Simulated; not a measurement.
# Single-point calculation, with input and output: In4As4O

In4As4O (slab, 9 atoms in the cell), computed with DFT, PBEsol, plane waves, PAW, no spin polarisation.

The structure derives from an entry of the Crystallography Open Database. Figures and captions count atoms from 1; the log counts them from 0 in places.

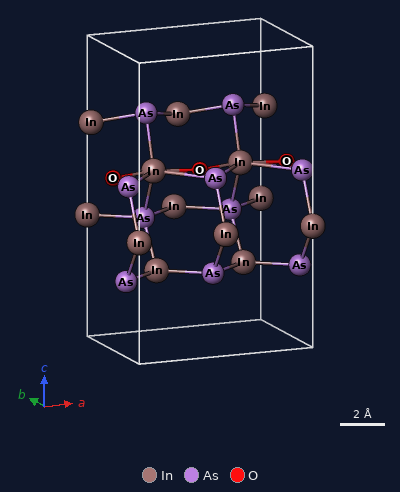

Figure 1. The input geometry (ball-and-stick view of the 2 × 1 repeat of the cell, with the vacuum cut short, seen slightly off an axis). An atom can appear more than once, as a periodic image.

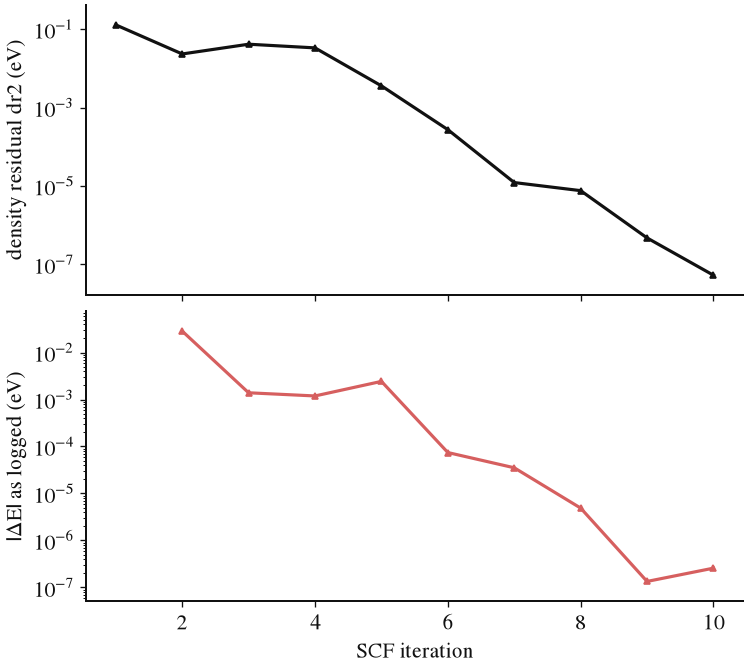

Figure 2. Convergence of the self-consistent field: density residual dr2 and size of the energy change against the SCF iteration. The residual falls almost steadily, with no more than small rises.

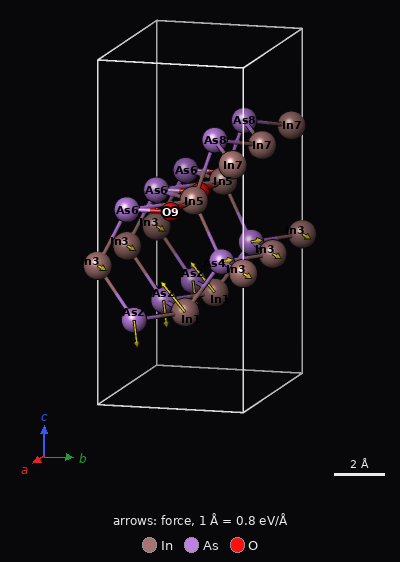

Figure 3. Forces on the atoms as yellow arrows (ball-and-stick view of the 2 × 1 repeat of the cell, with the vacuum cut short, seen slightly off an axis; atoms are numbered from 1 in the order of the input); the smallest are left out. The largest act on In1 (1.30 eV/Å); As2 (0.93 eV/Å); As4 (0.43 eV/Å). The geometry is not a stationary point of this energy.

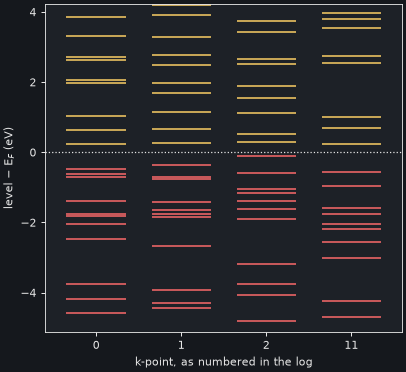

Figure 4. Kohn–Sham levels near the Fermi level (dotted) at the few k-points that the log prints; levels within 0.02 eV of each other stand side by side. Among these points the highest filled and lowest empty levels are 0.35 eV apart; the gap on the full mesh, 0.22 eV, has an edge at a point that isn't printed.

The input and output of the run follow.

Input:
```yaml
crystal:
  lattice:
    - [4.3044884345, 0.0, 0.0]
    - [0.0, 6.0874659232, 0.0]
    - [0.0, 0.0, 25.4567326518]
  atoms:
    - { symbol: In, position: [0.5, 0.5, 0.3338998809] }
    - { symbol: As, position: [0.0, 0.25, 0.3338998809] }
    - { symbol: In, position: [0.0, 0.0, 0.4184450677] }
    - { symbol: As, position: [0.5, 0.75, 0.4184450677] }
    - { symbol: In, position: [0.5, 0.5599363863, 0.5143243004] }
    - { symbol: As, position: [0.0, 0.2002633357, 0.5111333054] }
    - { symbol: In, position: [0.0, -0.0730324111, 0.5924954786] }
    - { symbol: As, position: [0.5, 0.7021688652, 0.6134737966] }
    - { symbol: O, position: [0.0, 0.501113177, 0.5115634701] }
basis:
  ecutwfc: "600 eV"
kpoints:
  mp_grid: { grid: [7, 5, 1] }
hamiltonian:
  xc: pbesol
scf:
  occupations: { method: methfessel_paxton, width: 0.001 }
output:
  forces: true
  eigenvalues: true
efield:
  axis: 3
  dipole_correction: true
  ramp_width: 0.04
```

Run as:
```bash
dft run input.yaml --threads 2 --pin off --max-ram 5120MiB --backend cpu --events-out ev --progress --plain --runs-dir out
```

The program's output:
```
Engine: dft, x86_64-unknown-linux-gnu
Pseudopotentials: kind: paw
Pseudopotential: In, paw, valence charge 13, recommended cutoff 420 eV (normal), In.paw
Pseudopotential: As, paw, valence charge 15, recommended cutoff 420 eV (normal), As.paw
Pseudopotential: O, paw, valence charge 6, recommended cutoff 420 eV (normal), O.paw
Functional definition: PBEsol
  exchange = pbesol_x
  correlation = pbesol_c
Crystal: 9 atoms, lattice volume = 667.054 Å³
Basis set: ecut = 600 eV, 22261 PW (Γ), exchange–correlation on 72×100×432 points (8 copies of the dense FFT grid, shifted against one another)
Bands: 71, of which v1, the nominal top of the filled ones, is band 59 counted from 1 (58 counted from 0)
Symmetry: 2 space group operations
Space group: Pm (ITA 6), of the structure as read, at distance tolerance 8.7e-5 Å
k-points: 12 of 35 (time reversal used)
Non-local potential: In, projectors of the file, l = 0: 2, l = 1: 2, l = 2: 2, l = 3: 2
Non-local potential: As, projectors of the file, l = 0: 2, l = 1: 2, l = 2: 3, l = 3: 1
Non-local potential: O, projectors of the file, l = 0: 2, l = 1: 2, l = 2: 1
PAW form: soft (Blöchl's): semilocal exchange-correlation on the pseudo side does not see the compensation charge
PAW frozen core: In, regenerated for the run's functional, and the local potential with it (the file was generated under x = pbe(κ = 0.804, μ = 0.2195149727645171), c = pbe(β = 0.06672455060314922))
PAW frozen core: As, regenerated for the run's functional, and the local potential with it (the file was generated under x = pbe(κ = 0.804, μ = 0.2195149727645171), c = pbe(β = 0.06672455060314922))
PAW frozen core: O, regenerated for the run's functional, and the local potential with it (the file was generated under x = pbe(κ = 0.804, μ = 0.2195149727645171), c = pbe(β = 0.06672455060314922))
PAW one-centre angular grid: In, 590 points (default); XC on 64 Gauss nodes
PAW one-centre angular grid: As, 590 points (default); XC on 64 Gauss nodes
PAW one-centre angular grid: O, 110 points (default); XC on 64 Gauss nodes
Initial density: superposition of atomic densities (neutral atoms: chi_scale 0, normalization atom), corrected by the library's trained network
Initial wavefunctions: pseudopotential atomic-orbital guess
Functional: x = pbesol(κ = 0.804, μ = 0.12345679012345678), c = pbesol(β = 0.046)
SCF iter   1: F=—  HF=-41911.422168 eV  |F-HF|=—  |Δ(HF+E_count)|=         —  Δρ=3.75e-3  dr2=1.30e-1  ethr=1.77e-3  p=-0.010 e·Å  D=-2.78e-3 V/Å  ΔV_dip=0.07 eV  dr2_dipole=1.50e-4  V_vac-E_F(+/−)=4.41/4.33 eV  ⟨swp⟩=6.9  Hψ=3586  notcnv=0  defer=7
efield: sawtooth ramp at fractional position 0.9537 (placed from the atoms, in the widest stretch of the axis that holds none; the zero of the levels goes with the place), width 0.0400; the density the first Hamiltonian is built on has a dipole p = -0.010 e·Å; the dipole correction subtracts the counter field D = -2.78e-3 V/Å, which shifts the + side's vacuum level by +0.07 eV against the − side's; the planar-averaged density in the ramp window peaks in size at 1.4e-6 e/Å³
preconditioner: auto → Resta (q_TF=auto, 2.044 Å⁻¹)  ε∞=1.9  [insulator: Δε(μ)=0.276 eV  Ē_g=13.081 eV  σ=0.001 eV  W_gap=1.00  n_scr=104 (ndim 8)  ℏωp=12.7 eV  f_vac=0.612  D(μ)=0.00/eV (n_scr^D=0)  ε∞_Penn≈1.9  vacuum switching on, ρ_ref=1.2e-2 e/Å³]
SCF iter   2: F=—  HF=-41911.393617 eV  |F-HF|=—  |Δ(HF+E_count)|=   2.86e-2  S|Δr|=    0.00e0  Δρ=1.61e-3  dr2=2.35e-2  ethr=1.10e-4  p=-0.002 e·Å  D=-6.70e-4 V/Å  ΔV_dip=0.02 eV  dr2_dipole=1.12e-3  V_vac-E_F(+/−)=4.28/4.27 eV  ⟨swp⟩=3.0  Hψ=1600  notcnv=0  defer=70
SCF iter   3: F=—  HF=-41911.395010 eV  |F-HF|=—  |Δ(HF+E_count)|=   1.39e-3  S|Δr|=    0.00e0  Δρ=1.18e-3  dr2=4.17e-2  ethr=1.99e-5  p=-0.027 e·Å  D=-7.43e-3 V/Å  ΔV_dip=0.19 eV  dr2_dipole=1.47e-2  V_vac-E_F(+/−)=4.41/4.22 eV  ⟨swp⟩=3.2  Hψ=1395  notcnv=0  defer=70
SCF iter   4: F=—  HF=-41911.393825 eV  |F-HF|=—  |Δ(HF+E_count)|=   1.19e-3  S|Δr|=    0.00e0  Δρ=6.10e-4  dr2=3.36e-2  ethr=1.99e-5  p=0.012 e·Å  D=3.25e-3 V/Å  ΔV_dip=-0.08 eV  dr2_dipole=1.50e-2  V_vac-E_F(+/−)=4.25/4.34 eV  ⟨swp⟩=3.7  Hψ=1099  notcnv=0  defer=70
SCF iter   5: F=—  HF=-41911.391395 eV  |F-HF|=—  |Δ(HF+E_count)|=   2.43e-3  S|Δr|=    0.00e0  Δρ=3.33e-4  dr2=3.60e-3  ethr=1.99e-5  p=-0.002 e·Å  D=-6.35e-4 V/Å  ΔV_dip=0.02 eV  dr2_dipole=1.38e-3  V_vac-E_F(+/−)=4.30/4.28 eV  ⟨swp⟩=2.4  Hψ=1022  notcnv=0  defer=70
SCF iter   6: F=—  HF=-41911.391321 eV  |F-HF|=—  |Δ(HF+E_count)|=   7.43e-5  S|Δr|=    0.00e0  Δρ=1.17e-4  dr2=2.74e-4  ethr=3.05e-6  p=-0.007 e·Å  D=-1.98e-3 V/Å  ΔV_dip=0.05 eV  dr2_dipole=7.98e-5  V_vac-E_F(+/−)=4.31/4.26 eV  ⟨swp⟩=2.6  Hψ=874  notcnv=0  defer=70
SCF iter   7: F=—  HF=-41911.391356 eV  |F-HF|=—  |Δ(HF+E_count)|=   3.52e-5  S|Δr|=    0.00e0  Δρ=3.17e-5  dr2=1.22e-5  ethr=2.33e-7  p=-0.008 e·Å  D=-2.29e-3 V/Å  ΔV_dip=0.06 eV  dr2_dipole=1.24e-6  V_vac-E_F(+/−)=4.32/4.26 eV  ⟨swp⟩=3.0  Hψ=977  notcnv=0  defer=70
SCF iter   8: F=—  HF=-41911.391351 eV  |F-HF|=—  |Δ(HF+E_count)|=   4.88e-6  S|Δr|=    0.00e0  Δρ=1.92e-5  dr2=7.58e-6  ethr=1.04e-8  p=-0.009 e·Å  D=-2.37e-3 V/Å  ΔV_dip=0.06 eV  dr2_dipole=2.32e-8  V_vac-E_F(+/−)=4.32/4.26 eV  ⟨swp⟩=2.5  Hψ=1128  notcnv=0  defer=70
SCF iter   9: F=—  HF=-41911.391351 eV  |F-HF|=—  |Δ(HF+E_count)|=   1.34e-7  S|Δr|=    0.00e0  Δρ=8.20e-6  dr2=4.70e-7  ethr=6.42e-9  p=-0.009 e·Å  D=-2.35e-3 V/Å  ΔV_dip=0.06 eV  dr2_dipole=1.93e-9  V_vac-E_F(+/−)=4.32/4.26 eV  ⟨swp⟩=2.0  Hψ=970  notcnv=0  defer=70
SCF iter  10: F=-41911.391351 eV  HF=-41911.391351 eV  |F-HF|=2.43e-8  |Δ(HF+E_count)|=   2.57e-7  S|Δr|=    0.00e0  Δρ=2.62e-6  dr2=5.24e-8  ethr=8.47e-11  p=-0.009 e·Å  D=-2.35e-3 V/Å  ΔV_dip=0.06 eV  dr2_dipole=5.33e-10  V_vac-E_F(+/−)=4.32/4.26 eV  ⟨swp⟩=16.2  Hψ=3988  notcnv=0
SCF 1 converged in 10 iterations: F = -41911.391351 eV  dr2 = 5.24e-8
  greatest PAW one-centre occupation: 0.999 electrons in one spin orbital (limit 2), on the As atom at site 5 (counted from 0), in its partial waves of l = 2
SCF converged after 10 iterations
Stability not checked: this state was not tested for a lower state beside it, because cold or Methfessel-Paxton smearing, or corrected tetrahedra, fill the levels in a way that the test cannot read (fill_not_monotonic; see scf.lower_state_search)
Free energy (F): -41911.391351 eV
Harris-Foulkes:  -41911.391351 eV  (|F-HF|=2.43e-8)
Internal energy: -41911.391351 eV  (E = F + TS)
E sigma→0 (E₀):  -41911.391351 eV
Fermi energy:    -0.088607 eV
Step filling:    the computed levels leave a gap of 0.2241 eV = 224.1 smearing widths at the electron count; against every level under it full and every level over it empty, smearing changes F+E_penalty+E_count by +0.00e0 meV and its σ→0 estimate by +0.00e0 meV
Dipole field:    D = -0.002331 V/Å  (p = -0.008595 e·Å, saw-weighted, corrected)
Work function:   Φ+ = 4.3177 eV   Φ− = 4.2584 eV
Levels:          The Fermi level and band energies are counted from a zero that moves with the ramp; work functions are not
--- Per-component energies (eV) ---
  E_band       = -2222.008826
  E_kinetic    = 1554.083920
  E_local      = -101294.885842  (includes V_loc(G=0)·N_el)
  E_nonlocal   = -1150.341175
  E_hartree    = 49896.455581
  E_xc         = -1236.139444
  E_vxc        = -802.547505  (∫ρ·V_xc dr)
  E_paw        = -23659.540598  (= ΣΔE_a)
  E_vpaw       = -321.196004  (= ΣTr[D̂ρ^β])
  E_aug_tail   = 0.000578  (compensation charges beyond the density's cutoff)
  E_efield     = 0.000010  (sawtooth field / dipole correction)
  E_vefield    = -0.029788  (∫n·V_field dr)
  E_ewald      = 33974.131008
  E_core_change = 4.844613  (= ΣΔE_core)
  E_smearing   = -0.000000  (= −TS)
  E_closure    = 0.000000  (closes the sum)
  Σ components = -41911.391351   (vs F -41911.391351, Δ=0.00e0)
--- Forces (eV/Å), atoms counted from 1 ---
  atom   1  In    -0.00000000    -0.83652543     0.98881885
  atom   2  As     0.00000000     0.11030892    -0.92572346
  atom   3  In     0.00000000     0.30915889    -0.15591587
  atom   4  As     0.00000000     0.41906013     0.09383081
  atom   5  In     0.00000000    -0.00814164     0.00245963
  atom   6  As     0.00000000     0.00037023    -0.00144683
  atom   7  In    -0.00000000    -0.00256709     0.00403663
  atom   8  As     0.00000000     0.00124590    -0.00521938
  atom   9  O      0.00000000     0.00707034    -0.00085493
  max |Σ_I F_I| component: 1.98e-5 eV/Å
--- Band table (eV; the first three rows and the last of 12) ---
  k-point 0: bands = ["-36.1909", "-36.1286", "-36.1239", "-36.0345", "-36.0311", "-35.4469", "-35.4389", "-35.4307", "-35.4227", "-35.4159", "-35.3059", "-35.2992", "-35.2770", "-35.2665", "-35.2577", "-35.1008", "-35.0984", "-35.0192", "-35.0040", "-34.9831", "-19.8289", "-15.0003", "-14.9587", "-14.8890", "-14.8602", "-14.8588", "-14.8194", "-14.8062", "-14.8022", "-14.7445", "-14.6860", "-14.6852", "-14.6214", "-14.6112", "-14.5778", "-14.5774", "-14.5417", "-14.4954", "-14.4895", "-14.4515", "-14.2667", "-11.3841", "-10.8492", "-10.4416", "-10.1590", "-6.2331", "-5.7561", "-5.6080", "-4.6595", "-4.2746", "-3.8415", "-2.5615", "-2.1270", "-1.9211", "-1.8500", "-1.4847", "-0.8000", "-0.7054", "-0.5686", "0.1455", "0.5395", "0.9441", "1.8940", "1.9574", "2.5314", "2.6266", "3.2109", "3.7562", "4.1580", "4.3869", "4.4303"]
  k-point 1: bands = ["-36.1909", "-36.1286", "-36.1239", "-36.0345", "-36.0311", "-35.4469", "-35.4389", "-35.4307", "-35.4227", "-35.4159", "-35.3059", "-35.2992", "-35.2770", "-35.2665", "-35.2577", "-35.1008", "-35.0984", "-35.0192", "-35.0040", "-34.9831", "-19.8282", "-14.9995", "-14.9570", "-14.8864", "-14.8601", "-14.8600", "-14.8203", "-14.8064", "-14.8022", "-14.7433", "-14.6862", "-14.6860", "-14.6252", "-14.6100", "-14.5816", "-14.5774", "-14.5434", "-14.4945", "-14.4896", "-14.4513", "-14.2560", "-11.3589", "-10.9188", "-10.4366", "-10.1652", "-6.1573", "-5.7450", "-5.5751", "-4.5180", "-4.3924", "-4.0056", "-2.7505", "-1.9391", "-1.8448", "-1.7334", "-1.4984", "-0.8437", "-0.7819", "-0.4477", "0.1739", "0.5768", "1.0684", "1.6131", "1.8828", "2.4067", "2.6736", "3.1861", "3.8252", "4.1053", "4.4419", "4.4876"]
  k-point 2: bands = ["-36.1909", "-36.1286", "-36.1239", "-36.0345", "-36.0311", "-35.4469", "-35.4389", "-35.4307", "-35.4227", "-35.4159", "-35.3059", "-35.2992", "-35.2770", "-35.2665", "-35.2577", "-35.1008", "-35.0984", "-35.0192", "-35.0040", "-34.9831", "-19.8270", "-14.9982", "-14.9541", "-14.8812", "-14.8631", "-14.8600", "-14.8220", "-14.8068", "-14.8022", "-14.7409", "-14.6888", "-14.6861", "-14.6304", "-14.6060", "-14.5904", "-14.5767", "-14.5463", "-14.4932", "-14.4896", "-14.4510", "-14.2387", "-11.3688", "-10.8882", "-10.5384", "-10.1631", "-5.9402", "-5.7268", "-5.5412", "-4.8890", "-4.1604", "-3.8402", "-3.2859", "-1.9913", "-1.6958", "-1.4728", "-1.2518", "-1.1260", "-0.6923", "-0.2006", "0.2043", "0.4438", "1.0339", "1.4500", "1.8042", "2.4134", "2.5625", "3.3371", "3.6453", "4.3846", "4.7117", "4.7600"]
  k-point 11: bands = ["-36.1908", "-36.1286", "-36.1240", "-36.0343", "-36.0311", "-35.4467", "-35.4390", "-35.4307", "-35.4229", "-35.4157", "-35.3056", "-35.2993", "-35.2772", "-35.2664", "-35.2576", "-35.1005", "-35.0985", "-35.0192", "-35.0042", "-34.9829", "-19.5743", "-14.9661", "-14.9533", "-14.9227", "-14.8854", "-14.8794", "-14.8427", "-14.8202", "-14.7697", "-14.7470", "-14.7093", "-14.7014", "-14.6362", "-14.6141", "-14.6034", "-14.5965", "-14.5626", "-14.5066", "-14.5033", "-14.4695", "-14.4617", "-10.7010", "-10.4674", "-10.2022", "-9.9312", "-7.1199", "-5.9235", "-5.8309", "-5.6145", "-4.7993", "-4.3351", "-3.1109", "-2.6385", "-2.2740", "-2.1215", "-1.8619", "-1.6820", "-1.0623", "-0.6566", "0.1584", "0.5901", "0.9243", "2.4634", "2.6622", "3.4630", "3.7152", "3.8780", "4.3573", "4.5551", "4.9106", "5.2067"]
```

Results in brief:

```csv
quantity,value
outcome,converged
electrons treated,118
free energy,−41911.3914 eV
Fermi energy,−0.089 eV
gap on the k-point mesh,0.22 eV
largest force (length of the vector),1.295 eV/Å
hardware,"2 threads of Intel Xeon (Granite Rapids), 32 GiB of memory available, shared host"
wall time,40 s (CPU time 78 s)
peak memory,1.7 GiB
```

Remarks:

Settings chosen away from the usual ones: scf.occupations.method set to methfessel_paxton (from gaussian); scf.occupations.width set to 0.001 (from 0.1); basis.ecutwfc set to 600 eV (from 420).
